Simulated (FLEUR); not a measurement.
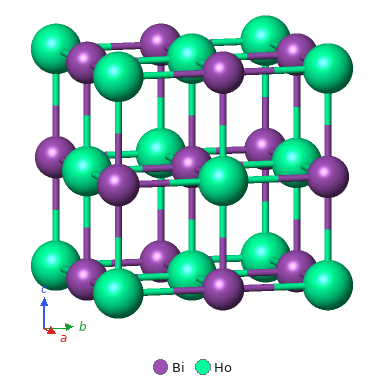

System: HoBi, space group Fm-3m (No. 225). The picture shows the conventional cell.

Starting cell:
```cif
data_structure
_symmetry_space_group_name_H-M 'P 1'
_symmetry_Int_Tables_number 1
_cell_length_a 4.4039
_cell_length_b 4.4039
_cell_length_c 4.4039
_cell_angle_alpha 60.000
_cell_angle_beta 60.000
_cell_angle_gamma 60.000
_cell_volume 60.39
loop_
_atom_site_label
_atom_site_type_symbol
_atom_site_fract_x
_atom_site_fract_y
_atom_site_fract_z
_atom_site_occupancy
Bi1 Bi 0.50000 0.50000 0.50000 1
Ho1 Ho 0.00000 0.00000 0.00000 1
```

Calculation (FLEUR MaX-R8.1 (patched build s14)): all-electron LAPW DFT, collinear spins; energies at scaled volumes of the given cell, shape and fractions fixed, counted from the fit's minimum, third-order Birch-Murnaghan fit. Level: BH, collinear spin, no spin-orbit coupling.

- k mesh: 7×7×7
- occupations: Fermi–Dirac
- smearing width: 0.05 eV
- potentials: all electron
- program settings: basis FLAPW, kmax 3.8 1/bohr

Predict the energy against volume. The volume takes the values 28.38, 28.99, 30.20, 31.40, 32.01 Å³/atom.

A third-order Birch–Murnaghan fit gives V0 = 29.34 Å³/atom, B0 = 53.6 GPa and B′ = 4.3. The energy is 5.54 meV/atom at volume 28.38 Å³/atom and 34.85 meV/atom at 32.01 Å³/atom; the lowest computed point is at volume 28.99 Å³/atom (0.64 meV/atom).

| volume (Å³/atom) | energy (meV/atom) |
| --- | --- |
| 28.38 | 5.54 |
| 28.99 | 0.64 |
| 30.20 | 4.08 |
| 31.40 | 21.45 |
| 32.01 | 34.85 |

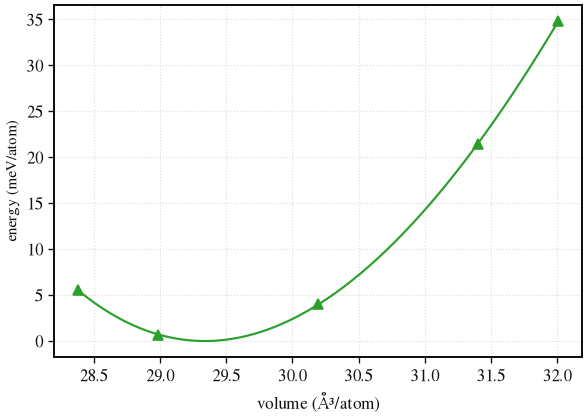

Limits of the calculation: may lie on a higher state; spin-orbit coupling left out, heavy elements.
